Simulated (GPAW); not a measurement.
# The Li K absorption edge of LiMg in polarised light

LiMg in the hexagonal space group P6̄m2; a = 3.108 Å and c = 5.025 Å. Nearest to the absorbing atom are six Mg at 3.09 Å and six Li at 3.11 Å. GPAW gave the spectrum, with LDA and dipole transitions into the empty bands. One of the 8 atoms of the repeated cell carries a core hole, and the excited electron sits in the lowest empty state. The lines are broadened by a Gaussian of 0.9 eV full width that widens to 3.5 eV at 25 eV.

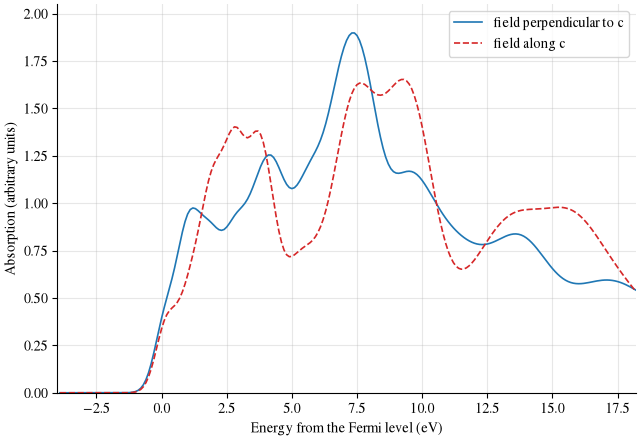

The highest maximum belongs to the field perpendicular to c, at 7.4 eV; the curve for the field along c peaks at 9.3 eV with 87 % of that height. The 1s level is round, so the dependence on direction comes from the empty p states alone. The cell is small for a core hole: its images are 5.9 Å away. At the upper end the intensity may be too low, as the partial waves used there are incomplete. The structure is taken as given: this run doesn't tell whether it is the form that the compound takes at room conditions.

Values given without a source come from calculations.

What the underlying runs cost (GPAW, LDA, LiMg, cutoff 500 eV), all on 4 MPI ranks of Intel Xeon Platinum 8488C (Sapphire Rapids), shared host:

| run | atoms | k-mesh | spectrum's k-mesh | empty bands | core hole | wall time |
| --- | --- | --- | --- | --- | --- | --- |
| SCF | 2 | 9×9×5 | – | – | – | 4.9 s |
| core-level spectrum | 8 | 4×4×4 | 5×5×5 | 103 | XCH | 54 s |
